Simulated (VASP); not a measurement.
# Where the states of AlN lie

AlN, hexagonal, space group P6₃mc (No. 186), a = 3.091 Å and c = 4.950 Å. Calculated in VASP with the LDA functional (a plane-wave cutoff of 520 eV and 17 × 17 × 10 k-points). The cell was relaxed with LDA. Zero is the top of the valence band.

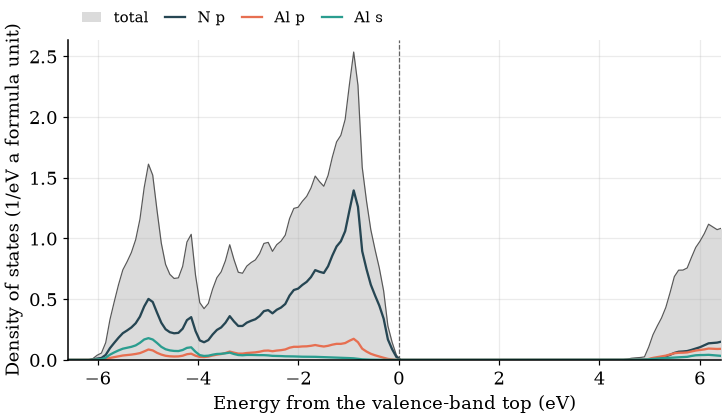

On the mesh of the run the filled and the empty states are 4.40 eV apart. The filled states reach without a break from zero down to about −6.1 eV and hold 6 electrons a formula unit; taken together they are mainly N p (about 45 %). The run's other 2 electrons a formula unit lie deeper. Gaps from LDA tend to fall short of measured ones. Just above the gap the states are so sparse that the curve seems empty up to about 4.7 eV. Shares are parts of the total, and like the curves by orbital they count only what lies inside spheres round the atoms.

Measured cost: 36 s on 2 MPI ranks of Intel Xeon 6975P-C (Granite Rapids), shared host (VASP, SCF and DOS, LDA, AlN, 4 atoms, k-mesh 17×17×10, cutoff 520 eV).
